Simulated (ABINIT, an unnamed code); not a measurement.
# Excitons of GaN (F-43m) on ever denser meshes, part 2 of 3

How far does the k mesh set the exciton binding of GaN (F-43m)?

ABINIT 10.8.3.22 (patched build) and the unnamed code; LDA and many-body steps on it, plane waves. Known limits of the many-body steps: not at the basis limit; exchange with frozen shells missing; no spin-orbit coupling; coarse k mesh; bindings not settled in the k mesh.

So far. Step 5 (Excitons): The lowest state lies at 1.883 eV, 0.362 eV under the direct gap. Step 6 (Triplet (no exchange term)): The lowest triplet lies at 1.836 eV; without spin-orbit coupling triplets are dark, so no spectrum is read.

## (7) Beyond Tamm-Dancoff

Level of this step: Bethe-Salpeter equation on LDA with a scissors shift, plane waves, norm-conserving pseudopotentials (ABINIT).

run.abi

```
acell 3*1.0 Angstrom
rprim 
  0.000000000000 2.253500607500 2.253500607500
  2.253500607500 0.000000000000 2.253500607500
  2.253500607500 2.253500607500 0.000000000000
ntypat 2
znucl 31 7
natom 2
typat 1 2
xred 
  0.000000000000 0.000000000000 0.000000000000
  0.750000000000 0.750000000000 0.750000000000
pp_dirpath "pseudos"
pseudos "Ga.upf, N.upf"
ecut 36
ngkpt 4 4 4
nshiftk 1
shiftk 0 0 0
kptopt 1
chksymbreak 0
istwfk *1
occopt 1
irdwfk 1
optdriver 99
bs_calctype 1
mbpt_sciss 0.475 eV
bs_loband 7
nband 11
bs_exchange_term 1
bs_coulomb_term 11
bs_coupling 1
bs_algorithm 1
bs_freq_mesh 0 6 0.05 eV
zcut 0.15 eV
ecuteps 4
ecutwfn 18
inclvkb 2
irdscr 1
indata_prefix "in"
outdata_prefix "out"
tmpdata_prefix "tmp"
```

The run is started by

```console
$ abinit run.abi > log
```

Numbers of over 12 decimals in the logs are rounded to 6 here.

What it wrote:

```text
.Version 10.8.3.22 of ABINIT. v10.8.2 released Aug 2026.

 Symmetries : space group F-4 3 m (#216); Bravais cF (face-center cubic)
[... echo of the input left out ...]
== DATASET  1 ==================================================================
-   mpi_nproc: 1, omp_nthreads: -1 (-1 if OMP is not activated)

--- !DatasetInfo
iteration_state: {dtset: 1, }
dimensions: {natom: 2, nkpt: 8, mband: 11, nsppol: 1, nspinor: 1, nspden: 1, mpw: 588, }
cutoff_energies: {ecut:  18.0, pawecutdg:  -1.0, }
electrons: {nelect:   1.80000000E+01, charge:   0.00000000E+00, occopt:   1.00000000E+00, tsmear:   1.00000000E-02, }

 Exciton: Calculation of dielectric properties by solving the Bethe-Salpeter equation
 in frequency domain and reciprocal space on a transitions basis set.
 Based on a program developed by L. Reining, V. Olevano, F. Sottile,
 S. Albrecht, and G. Onida. Incorporated in ABINIT by M. Giantomassi.

.Using double precision arithmetic ; gwpc =  8

[... cell and pseudopotentials left out ...]
--------------------------------------------------------------------------------

 ==== K-mesh for the wavefunctions ====
 Number of points in the irreducible wedge :     8
[... list of points left out ...]
 Together with 24 symmetry operations and time-reversal symmetry
 yields    64 points in the full Brillouin Zone.

 ==== Q-mesh for the screening function ====
 Number of points in the irreducible wedge :     8
[... list of points left out ...]
 Together with 24 symmetry operations and time-reversal symmetry
 yields    64 points in the full Brillouin Zone.

 vcoul_init : cutoff-mode = AUXILIARY_FUNCTION
 q-points for optical limit:   1
     1)      0.000010    0.000020    0.000030
 setmesh: FFT mesh size selected  =    18x   18x   18
[...]
q = (  0.782611  0.000000  0.000000) [r.l.u.]
 q = (  0.000000  0.782611  0.000000) [r.l.u.]
 q = (  0.000000  0.000000  0.782611) [r.l.u.]
 q = (  0.000000  0.677761  0.677761) [r.l.u.]
 q = (  0.677761  0.000000  0.677761) [r.l.u.]
 q = (  0.677761  0.677761  0.000000) [r.l.u.]
 Number of electrons calculated from density =   17.8421; Expected =   18.0000
 average of density, n =  0.115517
 r_s =    1.2738
 omega_plasma =   32.7853 [eV]

. Writing resonant excitonic Hamiltonian on file out_BSR; file size=   0.00 [Gb].
. Writing coupling excitonic Hamiltonian on file out_BSC; file size=   0.00 [Gb].
. Direct diagonalization of the full excitonic Hamiltonian, Matrix size= 768
. Using LAPACK sequential version to solve FHv = ev with H positive definite.
 First excitonic eigenvalue:    1.88 [eV].
 Last  excitonic eigenvalue:   16.29 [eV].

 GW  direct gap       2.24  0.00 [eV]
 EXC direct gap       1.88  0.00 [eV]
 EXC binding energy   0.36  0.00 [eV]

 Excitonic eigenvalues up to the GW energy gap [eV]
385 (  1.88  0.00)
386 (  1.88  0.00)
387 (  1.89  0.00)

 Macroscopic dielectric function:
 omega [eV] <KS_RPA_nlf>  <GW_RPA_nlf>  <BSE>
   0.0000   9.1133   0.0000   8.0600   0.0000   9.3037   0.0000
   0.0500   9.1162   0.0184   8.0615   0.0096   9.3066   0.0177
   0.1000   9.1252   0.0371   8.0663   0.0193   9.3152   0.0355
[...]
0.4000   9.3134   0.1618   8.1638   0.0814   9.4949   0.1531
   0.4500   9.3696   0.1868   8.1924   0.0930   9.5483   0.1761

 Writing KS-RPA macroscopic dielectric function without local fields to file: out_RPA_NLF_MDF
 Writing GW-RPA macroscopic dielectric function without local fields to file: out_GW_NLF_MDF
 Writing EXC Macroscopic dielectric function to file: out_EXC_MDF

== END DATASET(S) ==============================================================
================================================================================

 -outvars: echo values of variables after computation  --------
           etotal      0.0000000000E+00
            nband          11
             nkpt           8
          spgroup         216
 [... the other variables as echoed above ...]

 Calculation completed.
```

Numbers from this step:

```yaml
direct_gap_of_the_transition_levels: 2.245 eV
transitions_in_the_window: 384
lowest_state: 1.88 eV
binding_of_the_lowest_state_below_the_direct_gap: 0.3650 eV
coulomb_term_of_one_mesh_cell: 0.3846 eV
```

The binding is 0.95 times the screened Coulomb term of one mesh cell (0.38 eV), so it is not shown settled.

The lowest state lies at 1.880 eV, 0.365 eV under the direct gap.

## (8) RPA with local fields (no direct term)

run.abi: that of step 7 with these lines changed.

```diff
@@ -29,6 +29,6 @@
 bs_exchange_term 1
-bs_coulomb_term 11
-bs_coupling 1
-bs_algorithm 1
-bs_freq_mesh 0 6 0.05 eV
+bs_coulomb_term 0
+bs_coupling 0
+bs_algorithm 2
+bs_freq_mesh 0 8 0.05 eV
 zcut 0.15 eV
@@ -38,2 +38,4 @@
 irdscr 1
+bs_haydock_niter 300
+bs_haydock_tol -0.02 0
 indata_prefix "in"
```

The run is started by

```console
$ abinit run.abi > log
```

What it wrote:

```text
.Version 10.8.3.22 of ABINIT. v10.8.2 released Aug 2026.

 Symmetries : space group F-4 3 m (#216); Bravais cF (face-center cubic)
[... echo of the input left out ...]
== DATASET  1 ==================================================================
-   mpi_nproc: 1, omp_nthreads: -1 (-1 if OMP is not activated)

--- !DatasetInfo
iteration_state: {dtset: 1, }
dimensions: {natom: 2, nkpt: 8, mband: 11, nsppol: 1, nspinor: 1, nspden: 1, mpw: 588, }
cutoff_energies: {ecut:  18.0, pawecutdg:  -1.0, }
[...]
0.0500   9.1162   0.0184   8.0615   0.0096   7.8472   0.0089
   0.1000   9.1252   0.0371   8.0663   0.0193   7.8516   0.0178
[...]
0.4000   9.3134   0.1618   8.1638   0.0814   7.9415   0.0749
   0.4500   9.3696   0.1868   8.1924   0.0930   7.9677   0.0855

== END DATASET(S) ==============================================================
================================================================================

 -outvars: echo values of variables after computation  --------
           etotal      0.0000000000E+00
            nband          11
             nkpt           8
          spgroup         216
 [... the other variables as echoed above ...]

 Calculation completed.
```

This step gave:

| Property | Result |
| --- | --- |
| direct gap of the transition levels | 2.245 eV |
| transitions in the window | 384 |

The ε₂ has structure finer than the step of the table below, so its rows give means over 0.5 eV, whole bins alone (the curve runs from 0 to 7.95 eV). Peaks (eV: height): BSE 2.30: 19.3, 5.10: 17.4, 6.05: 10.8, 6.55: 13.0, 7.80: 25.9; no electron-hole interaction 2.25: 20.7, 5.05: 19.1, 6.00: 10.8, 6.50: 12.7, 7.70: 27.1; Kohn-Sham, no shift 1.75: 20.3, 4.55: 19.1, 5.55: 10.9, 6.05: 12.4, 7.25: 27.2.

Mean over the three Cartesian directions of q; broadening 0.15 eV; transition window only. Limits: finite bands, cutoff and mesh; exchange with frozen shells missing; no spin-orbit coupling; coarse k mesh. ε₂ against photon energy; means over each step:

| photon energy (eV) | BSE | no electron-hole interaction | Kohn-Sham, no shift |
| --- | --- | --- | --- |
| 0.5 | 0.0990 | 0.108 | 0.224 |
| 1.0 | 0.268 | 0.295 | 0.818 |
| 1.5 | 0.805 | 0.917 | 7.22 |
| 2.0 | 6.72 | 8.17 | 8.70 |
| 2.5 | 8.54 | 7.81 | 1.07 |
| 3.0 | 1.05 | 1.03 | 0.562 |
| 3.5 | 0.539 | 0.568 | 0.667 |
| 4.0 | 0.606 | 0.693 | 1.80 |
| 4.5 | 1.46 | 1.97 | 11.8 |
| 5.0 | 10.3 | 12.0 | 3.85 |
| 5.5 | 4.20 | 3.67 | 7.46 |
| 6.0 | 7.33 | 7.60 | 8.80 |
| 6.5 | 9.01 | 8.72 | 3.08 |
| 7.0 | 3.26 | 3.02 | 11.8 |
| 7.5 | 10.00 | 12.9 | 13.0 |

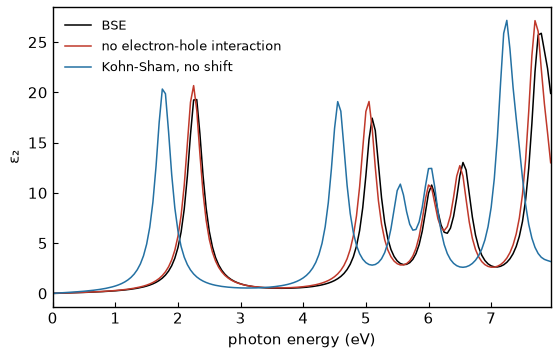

ε₂, plotted against photon energy.

## (9) Dielectric constant by perturbation theory

This step: unnamed code; DFT, LDA, linear response to an electric field, plane waves, PAW.

ε∞ sets how strongly the crystal screens. Perturbation theory gives it with local fields and without a sum over empty bands.

input.yaml

```yaml
crystal:
  lattice:
    - [0.0, 2.2535006075, 2.2535006075]
    - [2.2535006075, 0.0, 2.2535006075]
    - [2.2535006075, 2.2535006075, 0.0]
  atoms:
    - { symbol: Ga, position: [0.0, 0.0, 0.0] }
    - { symbol: "N", position: [0.75, 0.75, 0.75] }
kpoints:
  mp_grid: { grid: [8, 8, 8] }
hamiltonian:
  xc: lda
scf:
  occupations: { method: fixed }
dielectric: {}
```

The run is started by

```console
$ dft run input.yaml --threads 1 --pin off --max-ram 1382MiB --backend cpu --events-out ev --progress --plain --runs-dir out
```

What it wrote:

```text
Engine: dft, aarch64-unknown-linux-gnu
Pseudopotentials: kind: paw
Pseudopotential: Ga, paw, valence charge 13, recommended cutoff 420 eV (normal), Ga.paw
Pseudopotential: N, paw, valence charge 5, recommended cutoff 420 eV (normal), N.paw
Functional definition: SPW92
  exchange = slater_x
  correlation = pw_c
Crystal: 2 atoms, lattice volume = 22.888 Å³
[...]
site 0:
         2.65087   -0.00000   -0.00000
         0.00000    2.65087    0.00000
         0.00000    0.00000    2.65087
    site 1:
        -2.65087    0.00000    0.00000
        -0.00000   -2.65087   -0.00000
        -0.00000   -0.00000   -2.65087
  Z* charge neutrality: 8.139e-4 e pre-enforcement
  solved inside a basis spanned on kpoints, on 8×8×8 k-points, its susceptibility summed on 12×12×12: ε∞ is read to err by 2.0e-2, Z* by 1.4e-2 e (field_mesh: kpoints solves on kpoints); Z* is corrected for what the basis lacks
[key lines of the parts left out:]
SCF converged after 8 iterations
Free energy (F): -4082.066747 eV
Fermi energy:    9.280396 eV
```

The job ended after 55 s (1 thread; peak memory 0.37 GiB).

The field response gives a mean ε∞ of 5.97, which the model screening below takes as its input.

## (10) Model screening

This step: ABINIT 10.8.3.22 (patched build); Bethe-Salpeter equation on LDA with a scissors shift, plane waves, norm-conserving pseudopotentials.

run.abi: that of step 8 with these lines changed.

```diff
@@ -29,3 +29,3 @@
 bs_exchange_term 1
-bs_coulomb_term 0
+bs_coulomb_term 21
 bs_coupling 0
@@ -37,3 +37,4 @@
 inclvkb 2
-irdscr 1
+mdf_epsinf 5.97
+irdden 1
 bs_haydock_niter 300
```

The run is started by

```console
$ abinit run.abi > log
```

What it wrote:

```text
.Version 10.8.3.22 of ABINIT. v10.8.2 released Aug 2026.

 Symmetries : space group F-4 3 m (#216); Bravais cF (face-center cubic)
[... echo of the input left out ...]
== DATASET  1 ==================================================================
-   mpi_nproc: 1, omp_nthreads: -1 (-1 if OMP is not activated)

--- !DatasetInfo
iteration_state: {dtset: 1, }
dimensions: {natom: 2, nkpt: 8, mband: 11, nsppol: 1, nspinor: 1, nspden: 1, mpw: 588, }
cutoff_energies: {ecut:  18.0, pawecutdg:  -1.0, }
[...]
0.0500   9.1162   0.0184   8.0615   0.0096  10.1376   0.0254
   0.1000   9.1252   0.0371   8.0663   0.0193  10.1499   0.0510
[...]
0.4000   9.3134   0.1618   8.1638   0.0814  10.4092   0.2255
   0.4500   9.3696   0.1868   8.1924   0.0930  10.4874   0.2613

== END DATASET(S) ==============================================================
================================================================================

 -outvars: echo values of variables after computation  --------
           etotal      0.0000000000E+00
            nband          11
             nkpt           8
          spgroup         216
 [... the other variables as echoed above ...]

 Calculation completed.
```

This step gave:

- direct gap of the transition levels: 2.245 eV
- transitions in the window: 384
- Coulomb term of one mesh cell: 0.6035 eV

The ε₂ has structure finer than the step of the table below, so its rows give means over 0.5 eV, whole bins alone (the curve runs from 0 to 7.95 eV). Peaks (eV: height): BSE 1.65: 23.7, 4.35: 25.3, 5.40: 12.2, 5.85: 11.4, 7.05: 24.3; no electron-hole interaction 2.25: 20.7, 5.05: 19.1, 6.00: 10.8, 6.50: 12.7, 7.70: 27.1; Kohn-Sham, no shift 1.75: 20.3, 4.55: 19.1, 5.55: 10.9, 6.05: 12.4, 7.25: 27.2.

Mean over the three Cartesian directions of q; broadening 0.15 eV; transition window only. Limits: finite bands, cutoff and mesh; exchange with frozen shells missing; no spin-orbit coupling; coarse k mesh; exciton not shown settled in the k mesh. Table of ε₂ by photon energy; means over each step:

| photon energy (eV) | BSE | no electron-hole interaction | Kohn-Sham, no shift |
| --- | --- | --- | --- |
| 0.5 | 0.318 | 0.108 | 0.224 |
| 1.0 | 1.31 | 0.295 | 0.818 |
| 1.5 | 12.5 | 0.917 | 7.22 |
| 2.0 | 5.89 | 8.17 | 8.70 |
| 2.5 | 1.01 | 7.81 | 1.07 |
| 3.0 | 0.697 | 1.03 | 0.562 |
| 3.5 | 1.13 | 0.568 | 0.667 |
| 4.0 | 6.19 | 0.693 | 1.80 |
| 4.5 | 13.7 | 1.97 | 11.8 |
| 5.0 | 3.59 | 12.0 | 3.85 |
| 5.5 | 8.99 | 3.67 | 7.46 |
| 6.0 | 7.22 | 7.60 | 8.80 |
| 6.5 | 3.17 | 8.72 | 3.08 |
| 7.0 | 15.4 | 3.02 | 11.8 |
| 7.5 | 4.41 | 12.9 | 13.0 |

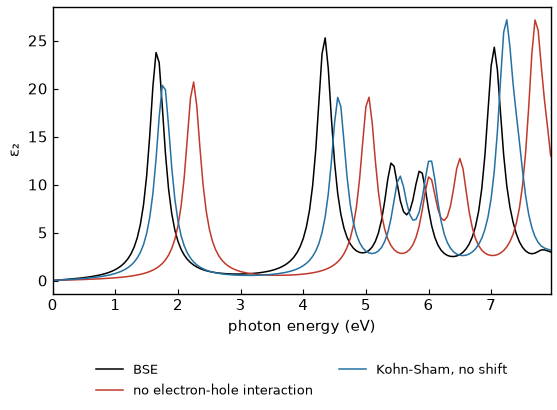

ε₂ against photon energy.

## (11) Empty states on the mesh, 6×6×6 mesh, 23 bands

This step: DFT, LDA, plane waves, norm-conserving pseudopotentials.

run.abi

```
acell 3*1.0 Angstrom
rprim 
  0.000000000000 2.253500607500 2.253500607500
  2.253500607500 0.000000000000 2.253500607500
  2.253500607500 2.253500607500 0.000000000000
ntypat 2
znucl 31 7
natom 2
typat 1 2
xred 
  0.000000000000 0.000000000000 0.000000000000
  0.750000000000 0.750000000000 0.750000000000
pp_dirpath "pseudos"
pseudos "Ga.upf, N.upf"
ecut 36
ngkpt 6 6 6
nshiftk 1
shiftk 0.11 0.21 0.31
kptopt 3
chksymbreak 0
iscf -2
irdden 1
istwfk *1
nband 23
nbdbuf 4
tolwfr 1e-09
nstep 60
prtvol 0
indata_prefix "in"
outdata_prefix "out"
tmpdata_prefix "tmp"
```

The run is started by

```console
$ abinit run.abi > log
```

What it wrote:

```text
.Version 10.8.3.22 of ABINIT. v10.8.2 released Aug 2026.

 Symmetries : space group F-4 3 m (#216); Bravais cF (face-center cubic)
[... echo of the input left out ...]
== DATASET  1 ==================================================================
-   mpi_nproc: 1, omp_nthreads: -1 (-1 if OMP is not activated)

--- !DatasetInfo
iteration_state: {dtset: 1, }
dimensions: {natom: 2, nkpt: 216, mband: 23, nsppol: 1, nspinor: 1, nspden: 1, mpw: 1609, }
cutoff_energies: {ecut:  36.0, pawecutdg:  -1.0, }
[...]
-0.39713   -0.31904   -0.31899   -0.31888   -0.30777   -0.30771    0.17269    0.18030
   0.18136    0.25578    0.55054    0.55669    0.55713    0.82109    0.84077    0.86161
   0.87278    0.91542    0.93594    1.02485    1.37315    1.37460    1.37674
 prteigrs : prtvol=0 or 1, do not print more k-points.

== END DATASET(S) ==============================================================
================================================================================

 -outvars: echo values of variables after computation  --------
            nband          23
             nkpt         216
          spgroup         216
 [... the other variables as echoed above ...]

 Calculation completed.
```

This step gave:

- gap: 2.025 eV
- k of the valence top: 0.0183, 0.035, 0.0517
- k of the conduction bottom: 0.0183, 0.035, 0.0517
- least direct gap: 2.025 eV
- k points computed: 216
- lowest point of the top converged band, above the valence top: 20.53 eV

On this mesh the gap is 2.025 eV.

## (12) Denser, shifted k mesh (6×6×6)

This step: Bethe-Salpeter equation on LDA with a scissors shift, plane waves, norm-conserving pseudopotentials.

run.abi: that of step 11 with these lines changed.

```diff
@@ -20,10 +20,23 @@
 chksymbreak 0
-iscf -2
+istwfk *1
+occopt 1
+irdwfk 1
+optdriver 99
+bs_calctype 1
+mbpt_sciss 0.475 eV
+bs_loband 7
+nband 11
+bs_exchange_term 1
+bs_coulomb_term 21
+bs_coupling 0
+bs_algorithm 2
+bs_freq_mesh 0 9 0.05 eV
+zcut 0.15 eV
+ecuteps 3
+ecutwfn 18
+inclvkb 2
+mdf_epsinf 5.97
 irdden 1
-istwfk *1
-nband 23
-nbdbuf 4
-tolwfr 1e-09
-nstep 60
-prtvol 0
+bs_haydock_niter 300
+bs_haydock_tol -0.02 0
 indata_prefix "in"
```

The run is started by

```console
$ abinit run.abi > log
```

What it wrote:

```text
.Version 10.8.3.22 of ABINIT. v10.8.2 released Aug 2026.

 Symmetries : space group F-4 3 m (#216); Bravais cF (face-center cubic)
[... echo of the input left out ...]
== DATASET  1 ==================================================================
-   mpi_nproc: 1, omp_nthreads: -1 (-1 if OMP is not activated)

--- !DatasetInfo
iteration_state: {dtset: 1, }
dimensions: {natom: 2, nkpt: 216, mband: 11, nsppol: 1, nspinor: 1, nspden: 1, mpw: 574, }
cutoff_energies: {ecut:  18.0, pawecutdg:  -1.0, }
[...]
0.0500   5.4750   0.0035   5.1028   0.0023   5.9943   0.0044
   0.1000   5.4767   0.0070   5.1039   0.0045   5.9965   0.0089
[...]
0.4000   5.5121   0.0293   5.1268   0.0187   6.0413   0.0371
   0.4500   5.5224   0.0334   5.1333   0.0212   6.0544   0.0422

== END DATASET(S) ==============================================================
================================================================================

 -outvars: echo values of variables after computation  --------
           etotal      0.0000000000E+00
            nband          11
             nkpt         216
          spgroup         216
 [... the other variables as echoed above ...]

 Calculation completed.
```

Numbers from this step:

- direct gap of the transition levels: 2.501 eV
- transitions in the window: 1296
- Coulomb term of one mesh cell: 0.4024 eV

The ε₂ has structure finer than the step of the table below, so its rows give means over 0.5 eV, whole bins alone (the curve runs from 0 to 9 eV). Peaks (eV: height): BSE 2.10: 4.06, 3.90: 4.62, 5.40: 8.57, 6.25: 9.47, 8.90: 8.24; no electron-hole interaction 2.50: 2.99, 4.50: 3.02, 7.25: 9.31; Kohn-Sham, no shift 2.05: 3.03, 4.00: 3.03, 6.75: 9.29.

Mean over the three Cartesian directions of q; broadening 0.15 eV; transition window only. Limits: finite bands, cutoff and mesh; exchange with frozen shells missing; no spin-orbit coupling; exciton not shown settled in the k mesh. ε₂ against photon energy; means over each step:

| photon energy (eV) | BSE | no electron-hole interaction | Kohn-Sham, no shift |
| --- | --- | --- | --- |
| 0.5 | 0.0474 | 0.0235 | 0.0375 |
| 1.0 | 0.122 | 0.0546 | 0.0989 |
| 1.5 | 0.363 | 0.115 | 0.328 |
| 2.0 | 2.50 | 0.367 | 2.02 |
| 2.5 | 1.48 | 2.07 | 0.844 |
| 3.0 | 1.74 | 0.793 | 1.27 |
| 3.5 | 3.53 | 1.36 | 2.14 |
| 4.0 | 4.17 | 2.16 | 2.78 |
| 4.5 | 3.06 | 2.76 | 1.96 |
| 5.0 | 5.82 | 1.98 | 3.33 |
| 5.5 | 7.79 | 3.42 | 5.21 |
| 6.0 | 7.43 | 5.26 | 5.22 |
| 6.5 | 8.50 | 5.32 | 8.03 |
| 7.0 | 7.25 | 8.14 | 8.84 |
| 7.5 | 5.02 | 8.81 | 7.56 |
| 8.0 | 3.00 | 7.38 | 3.63 |
| 8.5 | 5.23 | 3.56 | 4.95 |

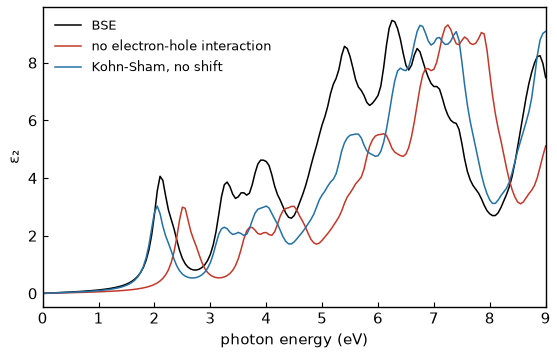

ε₂ against photon energy.

## (13) Empty states on the mesh, 8×8×8 mesh, 23 bands

This step: DFT, LDA, plane waves, norm-conserving pseudopotentials.

run.abi

```
acell 3*1.0 Angstrom
rprim 
  0.000000000000 2.253500607500 2.253500607500
  2.253500607500 0.000000000000 2.253500607500
  2.253500607500 2.253500607500 0.000000000000
ntypat 2
znucl 31 7
natom 2
typat 1 2
xred 
  0.000000000000 0.000000000000 0.000000000000
  0.750000000000 0.750000000000 0.750000000000
pp_dirpath "pseudos"
pseudos "Ga.upf, N.upf"
ecut 36
ngkpt 8 8 8
nshiftk 1
shiftk 0.11 0.21 0.31
kptopt 3
chksymbreak 0
iscf -2
irdden 1
istwfk *1
nband 23
nbdbuf 4
tolwfr 1e-09
nstep 60
prtvol 0
indata_prefix "in"
outdata_prefix "out"
tmpdata_prefix "tmp"
```

The run is started by

```console
$ abinit run.abi > log
```

What it wrote:

```text
.Version 10.8.3.22 of ABINIT. v10.8.2 released Aug 2026.

 Symmetries : space group F-4 3 m (#216); Bravais cF (face-center cubic)
[... echo of the input left out ...]
== DATASET  1 ==================================================================
-   mpi_nproc: 1, omp_nthreads: -1 (-1 if OMP is not activated)

--- !DatasetInfo
iteration_state: {dtset: 1, }
dimensions: {natom: 2, nkpt: 512, mband: 23, nsppol: 1, nspinor: 1, nspden: 1, mpw: 1620, }
cutoff_energies: {ecut:  36.0, pawecutdg:  -1.0, }
[...]
-0.39749   -0.31909   -0.31906   -0.31900   -0.30777   -0.30773    0.17654    0.18110
   0.18169    0.25228    0.55260    0.55611    0.55637    0.82060    0.84910    0.86428
   0.87100    0.91243    0.92666    1.01885    1.37498    1.37580    1.37700
 prteigrs : prtvol=0 or 1, do not print more k-points.

== END DATASET(S) ==============================================================
================================================================================

 -outvars: echo values of variables after computation  --------
            nband          23
             nkpt         512
          spgroup         216
 [... the other variables as echoed above ...]

 Calculation completed.
```

Numbers from this step:

* gap: 1.921 eV
* k of the valence top: 0.0138, 0.0263, 0.0388
* k of the conduction bottom: 0.0138, 0.0263, 0.0388
* least direct gap: 1.921 eV
* k points computed: 512
* lowest point of the top converged band, above the valence top: 20.27 eV

On this mesh the gap is 1.921 eV.

[end of part 2 of 3]

[Paths, hosts, dates, memory and timing lines, banners, echoed tables and standing remarks are left out of the program output.]

[Logs are printed without paths, hosts, clocks, repeated set-up lines and the standing remarks that a program may print on its own settings, such as how far it seeks lower states.]

[Runs of the session that timed out or met a known fault of the program may be left out.]

[Hosts, paths, dates, database ids (printed as entryN), source tags and the programs' standing remarks are cut or masked in the printed files.]

[G0W0 gaps are taken among the corrected bands and points alone; a level outside them can change the order at an edge.]

[Where the unnamed code stands beside ABINIT at settings called matched, ABINIT's density can come from a denser mesh and the files from another edition; pairs whose starting gaps differed by over 0.03 eV were left out, so agreement reads better than it is.]
